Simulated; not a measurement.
## One crystal, many levels of theory: CsGeCl3 (R3m)

Aim: the gap of CsGeCl3 (R3m) at several levels of theory on one structure, with the time that each takes.

Main program and level: unnamed code; density functionals, hybrids and G0W0, plane waves, PAW.

## Step 1: The starting structure

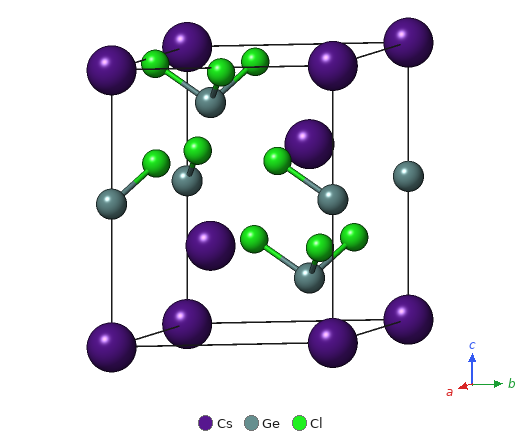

The starting structure, seen slightly off an axis (caesium purple, germanium teal, chlorine green). This picture shows the conventional cell, with its axes. Bonds to atoms that aren't drawn are left out. Some periodic images of atoms are drawn too.

The cell and positions are those that the Materials Project relaxed with its own functionals (PBE, PBE+U or r2SCAN), kept fixed. At the settings of the band run the largest force is still 0.31 eV/Å. Spin-orbit coupling is left out unless a step names it. The default PAW set here is soft_2. Its files were made with PBE.

## Step 2: LDA on the 4×4×4 mesh

This step: DFT, LDA, plane waves, PAW.

Input file input.yaml:

```yaml
crystal:
  lattice:
    - [3.8468163907, 2.2209604787, 3.1783005336]
    - [-3.8468163907, 2.2209604787, 3.1783005336]
    - [0.0, -4.4419209574, 3.1783005336]
  atoms:
    - { symbol: Cs, position: [0.99840335, 0.99840335, 0.99840335] }
    - { symbol: Ge, position: [0.51553315, 0.51553315, 0.51553315] }
    - { symbol: Cl, position: [0.49671267, 0.49671267, 0.94863817] }
    - { symbol: Cl, position: [0.49671267, 0.94863817, 0.49671267] }
    - { symbol: Cl, position: [0.94863817, 0.49671267, 0.49671267] }
kpoints:
  mp_grid: { grid: [4, 4, 4] }
  band_path:
    path:
      - [0.0, 0.0, 0.0]
      - [0.5, 0.5, 0.5]
      - [0.5077962409, 0.4922037591, 0.5]
      - [0.5, -0.4922037591, 0.4922037591]
      - [0.5, 0.0, 0.0]
      - [0.4961018796, -0.4961018796, 0.0]
      - [0.5038981204, 0.0, 0.4961018796]
      - [0.5, 0.0, 0.5]
    npoints: 1
hamiltonian:
  xc: lda
scf:
  occupations: { method: fixed }
  n_extra_bands: 5
output:
  forces: true
  stress: true
  eigenvalues: true
```

Started as:

```console
dft run input.yaml --threads 3 --pin off --max-ram 64512MiB --backend cuda --events-out ev --progress --plain --runs-dir out --devices 1 --max-vram 24GiB  # rebuilt from the run's record
```

Numbers of over 12 decimals in the logs are rounded to 6 here.

The program printed:

```text
scf.n_extra_bands = 5 over 22 filled bands (N_el = 44.0): the run solves 27 bands
GPUs: using 1 of 1 available (devices: 1).
Engine: dft, x86_64-unknown-linux-gnu
Pseudopotentials: kind: paw
Pseudopotential: Cs, paw, valence charge 9, recommended cutoff 420 eV (normal), Cs.paw
Pseudopotential: Ge, paw, valence charge 14, recommended cutoff 420 eV (normal), Ge.paw
Pseudopotential: Cl, paw, valence charge 7, recommended cutoff 420 eV (normal), Cl.paw
Functional definition: SPW92
  exchange = slater_x
  correlation = pw_c
device memory: the entry about to start is reckoned to put 1.5 GiB on a device that reports 72.6 GiB free (of which the cap on the GPU budget leaves the run 24.0 GiB)
GPU FFT provider: cuFFT
GPU libraries: cuBLAS 13.8.2, cuFFT 12.4.0, cuSOLVER 12.3.4
Crystal: 5 atoms, lattice volume = 162.925 Å³
Basis set: ecut = 420 eV, 3179 PW (Γ)
Bands: 27, of which v1, the nominal top of the filled ones, is band 22 counted from 1 (21 counted from 0)
Symmetry: 6 space group operations
Space group: R3m (ITA 160), of the structure as read, at distance tolerance 5.5e-5 Å
k-points: 13 of 64 (time reversal used)
Non-local potential: Cs, projectors of the file, l = 0: 3, l = 1: 2, l = 2: 2, l = 3: 2
Non-local potential: Ge, projectors of the file, l = 0: 2, l = 1: 2, l = 2: 3, l = 3: 1
Non-local potential: Cl, projectors of the file, l = 0: 2, l = 1: 2, l = 2: 2
PAW form: soft (Blöchl's): semilocal exchange-correlation on the pseudo side does not see the compensation charge
PAW frozen core: Cs, regenerated for the run's functional, and the local potential with it (the file was generated under x = pbe(κ = 0.804, μ = 0.219515), c = pbe(β = 0.066725))
PAW frozen core: Ge, regenerated for the run's functional, and the local potential with it (the file was generated under x = pbe(κ = 0.804, μ = 0.219515), c = pbe(β = 0.066725))
PAW frozen core: Cl, regenerated for the run's functional, and the local potential with it (the file was generated under x = pbe(κ = 0.804, μ = 0.219515), c = pbe(β = 0.066725))
PAW one-centre angular grid: Cs, 194 points (default); XC on 64 Gauss nodes
PAW one-centre angular grid: Ge, 590 points (default); XC on 64 Gauss nodes
PAW one-centre angular grid: Cl, 110 points (default); XC on 64 Gauss nodes
Initial density: superposition of atomic densities (neutral atoms: chi_scale 0, normalization atom), corrected by the library's trained network
Initial wavefunctions: pseudopotential atomic-orbital guess
GPU buffer pool allocated for 64000 grid points (all kernels)
GPU transforms: local potential and band sums: pruned to the plane-wave sphere, on 40×40×40
Functional: x = slater, c = lda
SCF iter   1: F=—  HF=-12859.389232 eV  |F-HF|=—  |Δ(HF+E_count)|=         —  Δρ=5.25e-3  dr2=5.01e-2  ethr=1.77e-3  ⟨swp⟩=5.1  Hψ=1420  notcnv=0  defer=33
preconditioner: auto → Resta (q_TF=auto, 2.193 Å⁻¹)  ε∞=3.4  [insulator: Δε(μ)=1.931 eV  Ē_g=10.690 eV  n_scr=26 (ndim 8)  ℏωp=16.5 eV  f_vac=0.066  ε∞_Penn≈3.4]
SCF iter   2: F=—  HF=-12859.374388 eV  |F-HF|=—  |Δ(HF+E_count)|=   1.48e-2  Δρ=2.60e-3  dr2=8.51e-3  ethr=1.14e-4  ⟨swp⟩=3.0  Hψ=689  notcnv=0  defer=38
SCF iter   3: F=—  HF=-12859.372126 eV  |F-HF|=—  |Δ(HF+E_count)|=   2.26e-3  Δρ=5.91e-4  dr2=6.49e-4  ethr=1.93e-5  ⟨swp⟩=3.0  Hψ=650  notcnv=0  defer=38
SCF iter   4: F=—  HF=-12859.372015 eV  |F-HF|=—  |Δ(HF+E_count)|=   1.12e-4  Δρ=1.57e-4  dr2=5.72e-5  ethr=1.48e-6  ⟨swp⟩=2.8  Hψ=564  notcnv=0  defer=38
SCF iter   5: F=—  HF=-12859.371998 eV  |F-HF|=—  |Δ(HF+E_count)|=   1.70e-5  Δρ=6.80e-5  dr2=1.15e-5  ethr=1.30e-7  ⟨swp⟩=2.0  Hψ=631  notcnv=0  defer=27
SCF iter   6: F=—  HF=-12859.371998 eV  |F-HF|=—  |Δ(HF+E_count)|=   4.98e-8  Δρ=1.73e-5  dr2=9.82e-7  ethr=2.62e-8  ⟨swp⟩=2.5  Hψ=575  notcnv=0  defer=27
SCF iter   7: F=-12859.371998 eV  HF=-12859.371998 eV  |F-HF|=1.78e-9  |Δ(HF+E_count)|=   5.48e-8  Δρ=2.89e-6  dr2=3.19e-8  ethr=2.27e-10  ⟨swp⟩=10.2  Hψ=2169  notcnv=0
SCF 1 converged in 7 iterations: F = -12859.371998 eV  dr2 = 3.19e-8
[...]
device memory: the entry about to start is reckoned to put 1.7 GiB on a device that reports 72.5 GiB free (of which the cap on the GPU budget leaves the run 24.0 GiB)
NSCF: frozen V_eff on 8 k-points
SCF converged after 7 iterations
Free energy (F): -12859.371998 eV
Harris-Foulkes:  -12859.371998 eV  (|F-HF|=1.78e-9)
Internal energy: -12859.371998 eV  (E = F + TS)
E sigma→0 (E₀):  -12859.371998 eV
Fermi energy:    3.464312 eV
--- Per-component energies (eV) ---
  E_band       = -345.070009
  E_kinetic    = 732.962522
  E_local      = -4214.450702  (includes V_loc(G=0)·N_el)
  E_nonlocal   = 539.631042
  E_hartree    = 1736.912668
  E_xc         = -564.182084
  E_vxc        = -553.839048  (∫ρ·V_xc dr)
  E_paw        = -8713.580708  (= ΣΔE_a)
  E_vpaw       = -323.199653  (= ΣTr[D̂ρ^β])
  E_aug_tail   = 0.000594  (compensation charges beyond the density's cutoff)
  E_ewald      = -2379.415687
  E_core_change = 2.750358  (= ΣΔE_core)
  E_smearing   = -0.000000  (= −TS)
  E_closure    = -0.000000  (closes the sum)
  Σ components = -12859.371998   (vs F -12859.371998, Δ=0.00e0)
--- Forces (eV/Å), atoms counted from 1 ---
  atom   1  Cs    -0.00000000    -0.00000000    -0.01011289
  atom   2  Ge    -0.00000000     0.00000000    -0.07252583
  atom   3  Cl    -0.00000000    -0.02057015     0.02755688
  atom   4  Cl    -0.01781427     0.01028507     0.02755688
  atom   5  Cl     0.01781427     0.01028507     0.02755688
  max |Σ_I F_I| component: 3.19e-5 eV/Å
--- Stress (GPa, compression-positive) ---
       -1.862235      -0.000000      -0.000000
       -0.000000      -1.862235       0.000000
       -0.000000       0.000000      -1.862742
  P = ⅓ Tr σ = -1.8624 GPa (-18.624 kbar)
--- Band table (eV; the first three rows and the last of 13) ---
  k-point 0: bands = [... 18 lower, 0.8642, 0.9692, 0.9692, 1.1569, 6.6761, 7.5517, 7.5517, 8.2676, ... 1 higher]
  k-point 1: bands = [... 18 lower, 0.7781, 0.8493, 0.9248, 1.3951, 7.2289, 7.6810, 7.9569, 8.0422, ... 1 higher]
  k-point 2: bands = [... 18 lower, 0.7224, 0.8339, 0.8542, 1.8862, 6.2702, 7.9903, 8.4822, 8.6309, ... 1 higher]
  k-point 12: bands = [... 18 lower, 1.2387, 1.2387, 1.3042, 3.4643, 5.4319, 5.4319, 5.4486, 8.5215, ... 1 higher]
```

Wall time 2.4 s (1 × NVIDIA H100 80GB HBM3 (shared by 3 runs) with 3 threads of AMD EPYC 7R13 (Zen 3), shared host); peak memory 0.94 GiB; 3 s of CPU time.

The column dr2 measures how far the density is from self-consistency, as an energy; F and HF (Harris–Foulkes) agree once it is small.

This step gave:

```
pressure             : -1.862 GPa
gap                  : 1.965 eV
valence top at       : T
conduction bottom at : H_2
least direct gap     : 1.967 eV
```

Over mesh and listed points the gap is 1.965 eV, from k = (0.500, 0.500, 0.500) to k = (0.508, 0.492, 0.500). The least direct gap found is 1.967 eV, at k = (0.508, 0.492, 0.500). On the 4×4×4 mesh alone the same run gives 1.968 eV, so that mesh misses an edge of LDA: 1.968 − 1.965 = +0.003 eV.

## Step 3: PBE on the 4×4×4 mesh

Levels along a band path and on the mesh show where this functional puts the band edges.

This step: DFT, PBE, plane waves, PAW.

Input file input.yaml:

```yaml
crystal:
  lattice:
    - [3.8468163907, 2.2209604787, 3.1783005336]
    - [-3.8468163907, 2.2209604787, 3.1783005336]
    - [0.0, -4.4419209574, 3.1783005336]
  atoms:
    - { symbol: Cs, position: [0.99840335, 0.99840335, 0.99840335] }
    - { symbol: Ge, position: [0.51553315, 0.51553315, 0.51553315] }
    - { symbol: Cl, position: [0.49671267, 0.49671267, 0.94863817] }
    - { symbol: Cl, position: [0.49671267, 0.94863817, 0.49671267] }
    - { symbol: Cl, position: [0.94863817, 0.49671267, 0.49671267] }
kpoints:
  mp_grid: { grid: [4, 4, 4] }
  band_path:
    path:
      - [[0.0, 0.0, 0.0], [0.5, 0.5, 0.5], [0.5077962408517, 0.4922037591483, 0.5]]
      - [[0.4999999999992, -0.4922037591481, 0.4922037591489], [0.4999999999999, 4.130106210979e-13, -2.950515299888e-13], [0.0, 0.0, 0.0], [0.4961018795736, -0.4961018795736, -2.705948503181e-18]]
      - [[0.5038981204254, 1.235427315498e-13, 0.4961018795745], [0.4999999999996, 1.18029770102e-13, 0.5000000000003], [0.0, 0.0, 0.0]]
    npoints: 10
hamiltonian:
  xc: pbe
scf:
  occupations: { method: fermi_dirac, width: 0.02 }
  n_extra_bands: 5
output:
  forces: true
  stress: true
  eigenvalues: true
  write_density: true
  write_potential: true
  elf: true
  volumetric_format: npy
```

The program printed:

```text
[...]
GPUs: using 1 of 1 available (devices: 1).
[...]
GPU FFT provider: cuFFT
GPU libraries: cuBLAS 13.8.2, cuFFT 12.4.0, cuSOLVER 12.3.4
Crystal: 5 atoms, lattice volume = 162.925 Å³
Basis set: ecut = 420 eV, 3179 PW (Γ), exchange–correlation on 80×80×80 points (8 copies of the dense FFT grid, shifted against one another)
Bands: 27, of which v1, the nominal top of the filled ones, is band 22 counted from 1 (21 counted from 0)
Symmetry: 6 space group operations
[...]
k-points: 13 of 64 (time reversal used)
[...]
GPU buffer pool allocated for 64000 grid points (all kernels)
[...]
SCF iter   1: F=—  HF=-13211.044054 eV  |F-HF|=—  |Δ(HF+E_count)|=         —  Δρ=8.84e-4  dr2=1.65e-3  ethr=1.77e-3  ⟨swp⟩=8.2  Hψ=1722  notcnv=0
[...]
--- Forces (eV/Å), atoms counted from 1 ---
  atom   1  Cs     0.00000000    -0.00000000     0.00629492
  atom   2  Ge     0.00000000     0.00000000    -0.31296543
  atom   3  Cl    -0.00000000    -0.19679642     0.10222910
  atom   4  Cl    -0.17043070     0.09839821     0.10222910
  atom   5  Cl     0.17043070     0.09839821     0.10222910
  max |Σ_I F_I| component: 1.68e-5 eV/Å
--- Stress (GPa, compression-positive) ---
        1.134632      -0.000000      -0.000000
       -0.000000       1.134632       0.000000
        0.000000       0.000000       0.996418
  P = ⅓ Tr σ = 1.0886 GPa (10.886 kbar)
--- Band table (eV; the first three rows and the last of 13) ---
  k-point 0: bands = [... 18 lower, 1.1262, 1.2266, 1.2266, 1.4335, 7.3752, 8.1260, 8.1260, 8.7596, ... 1 higher]
  k-point 1: bands = [... 18 lower, 1.0499, 1.1152, 1.1863, 1.6920, 7.8568, 8.1524, 8.5123, 8.6132, ... 1 higher]
  k-point 2: bands = [... 18 lower, 0.9986, 1.1019, 1.1234, 2.2043, 6.7022, 8.6094, 9.0013, 9.0695, ... 1 higher]
  k-point 12: bands = [... 18 lower, 1.4860, 1.4860, 1.5475, 3.7940, 5.8986, 5.8986, 5.9308, 9.1730, ... 1 higher]
[key lines of the parts left out:]
SCF converged after 6 iterations
Free energy (F): -13211.044432 eV
Fermi energy:    4.838412 eV
```

The job ended after 4.2 s (1 × NVIDIA H100 80GB HBM3 (shared by 3 runs) with 3 threads; peak memory 1 GiB; 4.1 s of CPU time).

Numbers from this step:

| Quantity | Value |
| --- | --- |
| pressure | 1.089 GPa |
| filled bands | 22 |
| gap | 2.104 eV |
| valence top at | T |
| conduction bottom at | H_2 |
| least direct gap | 2.105 eV |

Over mesh and path the gap is 2.104 eV, from k = (0.500, 0.500, 0.500) to k = (0.508, 0.492, 0.500), and equal within 1 meV to the least direct gap at k = (0.500, 0.500, 0.500). PBE against LDA: 2.104 − 1.965 = +0.139 eV, with the same mesh, files and cutoff, and both edges at the same k points.

## Step 4: PBE+SOC on the 4×4×4 mesh

This run has two-component orbitals with spin-orbit coupling.

This step: DFT, PBE with spin-orbit coupling, plane waves, PAW.

input.yaml, the sections that differ from step 3:

```yaml
kpoints:
  mp_grid: { grid: [4, 4, 4] }
  band_path:
    path:
      - [0.0, 0.0, 0.0]
      - [0.5, 0.5, 0.5]
      - [0.5077962409, 0.4922037591, 0.5]
      - [0.5, -0.4922037591, 0.4922037591]
      - [0.5, 0.0, 0.0]
      - [0.4961018796, -0.4961018796, 0.0]
      - [0.5038981204, 0.0, 0.4961018796]
      - [0.5, 0.0, 0.5]
    npoints: 1
scf:
  occupations: { method: fixed }
  n_extra_bands: 10
magnetization:
  noncollinear: true
  spin_orbit: true
# crystal, hamiltonian, output: as in step 3
```

The program printed:

```text
[...]
GPUs: using 1 of 1 available (devices: 1).
[...]
non-collinear run that drives no moment, with spin-orbit: no starting moment large enough to seed its density (crystal.atoms[].spin), no starting occupations that ask for one, no magnetisation constraint and no magnetic field, so the semilocal B_xc is pinned to zero
[...]
k-point 0: bands = [... 40 lower, 1.2764, 1.2764, 1.4494, 1.4494, 7.3757, 7.3757, 8.1246, 8.1246, ... 6 higher]
  k-point 1: bands = [... 40 lower, 1.1830, 1.2058, 1.6671, 1.7241, 7.8541, 7.8551, 8.1418, 8.1496, ... 6 higher]
  k-point 2: bands = [... 40 lower, 1.1348, 1.1348, 2.2055, 2.2055, 6.6975, 6.6975, 8.6092, 8.6092, ... 6 higher]
  k-point 12: bands = [... 40 lower, 1.5553, 1.5553, 3.7932, 3.7932, 5.8102, 5.8102, 5.9508, 5.9508, ... 6 higher]
[key lines of the parts left out:]
SCF converged after 8 iterations
Magnetization: |M| = 0.0000 μB,  M = (+0.0000, +0.0000, +0.0000) μB
Free energy (F): -13215.422810 eV
Fermi energy:    3.793196 eV
P = ⅓ Tr σ = 1.0853 GPa (10.853 kbar)
```

Elapsed: 3.1 s, on 1 × NVIDIA H100 80GB HBM3 (shared by 3 runs) with 3 threads; peak memory 1.2 GiB.

Numbers from this step:

```
pressure             : 1.085 GPa
gap                  : 2.010 eV
valence top at       : H_2
conduction bottom at : H_2
least direct gap     : 2.010 eV
```

Over mesh and listed points the gap is 2.010 eV, direct, at k = (0.508, 0.492, 0.500). On the 4×4×4 mesh alone the same run gives 2.017 eV, so that mesh misses an edge of PBE+SOC: 2.017 − 2.010 = +0.007 eV. PBE+SOC against PBE: 2.010 − 2.104 = −0.094 eV. Mesh, set of files and cutoff are the same, but the valence top lies at another k point, so this need not be the shift of one pair of states. The spin-orbit run sees mesh and listed points alone, so its gap is an upper bound: the coupling can move an edge off these points, the more so as this crystal has no centre of inversion, and the change over the zone, its sign included where it is small, is not known.

## Step 5: r2SCAN on the 4×4×4 mesh

r2SCAN is a meta-GGA: it depends on the kinetic-energy density as well as on the density and its gradient.

This step: DFT, r2SCAN, plane waves, PAW.

input.yaml: that of step 4 with these lines changed.

```diff
@@ -25,9 +25,6 @@
 hamiltonian:
-  xc: pbe
+  xc: r2scan
 scf:
   occupations: { method: fixed }
-  n_extra_bands: 10
-magnetization:
-  noncollinear: true
-  spin_orbit: true
+  n_extra_bands: 5
 output:
```

The program printed:

```text
[...]
GPUs: using 1 of 1 available (devices: 1).
[...]
GPU FFT provider: cuFFT
GPU libraries: cuBLAS 13.8.2, cuFFT 12.4.0, cuSOLVER 12.3.4
Crystal: 5 atoms, lattice volume = 162.925 Å³
Basis set: ecut = 500 eV, 4103 PW (Γ), exchange–correlation on 160×160×160 points (64 copies of the dense FFT grid, shifted against one another)
[...]
k-point 0: bands = [... 18 lower, 0.7047, 0.8096, 0.8096, 1.0689, 7.6472, 8.2439, 8.2439, 8.9610, ... 1 higher]
  k-point 1: bands = [... 18 lower, 0.6362, 0.6958, 0.7695, 1.3644, 8.0737, 8.3507, 8.6426, 8.7570, ... 1 higher]
  k-point 2: bands = [... 18 lower, 0.5842, 0.6839, 0.7072, 1.9209, 6.8048, 8.8549, 9.1474, 9.2571, ... 1 higher]
  k-point 12: bands = [... 18 lower, 1.0765, 1.0765, 1.1370, 3.5763, 5.9843, 5.9843, 6.0698, 9.5392, ... 1 higher]
[key lines of the parts left out:]
SCF converged after 7 iterations
Free energy (F): -13247.053462 eV
Fermi energy:    3.576340 eV
P = ⅓ Tr σ = 0.0533 GPa (0.533 kbar)
```

Elapsed: 4.9 s, on 1 × NVIDIA H100 80GB HBM3 (shared by 3 runs) with 3 threads; peak memory 1.2 GiB; 5.1 s of CPU time.

Numbers from this step:

* pressure: 0.05330 GPa
* gap: 2.408 eV
* valence top at: T
* conduction bottom at: T
* least direct gap: 2.408 eV

Over mesh and listed points the gap is 2.408 eV, direct, at k = (0.500, 0.500, 0.500). r2SCAN against PBE: 2.408 − 2.104 = +0.304 eV. The runs also differ in plane-wave cutoff (420 eV and 500 eV), and the conduction bottom lies at another k point, so how much of this comes from the functional alone is not known.

## Step 6: HSE06 on the 4×4×4 mesh

HSE06 mixes in a quarter of exact exchange at short range.

This step: DFT, HSE06, plane waves, PAW.

input.yaml: that of step 5 with these lines changed.

```diff
@@ -25,3 +25,3 @@
 hamiltonian:
-  xc: r2scan
+  xc: hse06
 scf:
@@ -33,5 +33 @@
   eigenvalues: true
-  write_density: true
-  write_potential: true
-  elf: true
-  volumetric_format: npy
```

The program printed:

```text
[...]
P = ⅓ Tr σ = 0.4666 GPa (4.666 kbar)
--- Band table (eV; the first three rows and the last of 13) ---
  k-point 0: bands = [... 18 lower, 0.1140, 0.2557, 0.2557, 0.5564, 7.7056, 8.4577, 8.4577, 9.1959, ... 1 higher]
  k-point 1: bands = [... 18 lower, 0.0705, 0.1098, 0.2078, 0.9213, 8.2273, 8.6205, 8.8628, 8.9701, ... 1 higher]
  k-point 2: bands = [... 18 lower, 0.0065, 0.1032, 0.1372, 1.5616, 7.0876, 8.9848, 9.3924, 9.6469, ... 1 higher]
  k-point 12: bands = [... 18 lower, 0.5119, 0.5119, 0.5701, 3.3608, 6.2127, 6.2127, 6.2845, 9.5671, ... 1 higher]
[key lines of the parts left out:]
Free energy (F): -13218.828353 eV
Fermi energy:    3.360802 eV
```

It took 31 s on 1 × NVIDIA H100 80GB HBM3 (shared by 3 runs) with 3 threads; peak memory 3.2 GiB; 60 s of CPU time.

This step gave:

```
gap                     : 2.852 eV
valence top at          : T
conduction bottom at    : T
least direct gap        : 2.852 eV
exact-exchange fraction : 0.25
```

Over mesh and listed points the gap is 2.852 eV, direct, at k = (0.500, 0.500, 0.500). HSE06 against PBE: 2.852 − 2.104 = +0.748 eV. Mesh, set of files and cutoff are the same, but the conduction bottom lies at another k point, so this need not be the shift of one pair of states. The program's warnings for this run: stress exchange threshold loose; stress scf threshold loose.

[end of part 1 of 2]

[Paths, hosts, dates, memory and timing lines, banners, echoed tables and standing remarks are left out of the program output.]

[Logs are printed without paths, hosts, clocks, repeated set-up lines and the standing remarks that a program may print on its own settings, such as how far it seeks lower states.]

[Runs of the session that timed out or met a known fault of the program may be left out.]

[Cells called generated may have been cut or substituted from an entry of the Crystallography Open Database or the Materials Project.]

[Hosts, paths, dates, database ids (printed as entryN), source tags and the programs' standing remarks are cut or masked in the printed files.]

[Where an RPA ε∞ is given, it is that of the G0W0 mesh and is not shown converged in it. Names of k-points follow the symmetry that the program found, which can be lower than the space group named. Band edges on a path are those of the sampled points; other points can move an edge, and change direct to indirect where valleys lie close.]

[Hybrid gaps are those of their k-mesh and are not shown converged in it.]
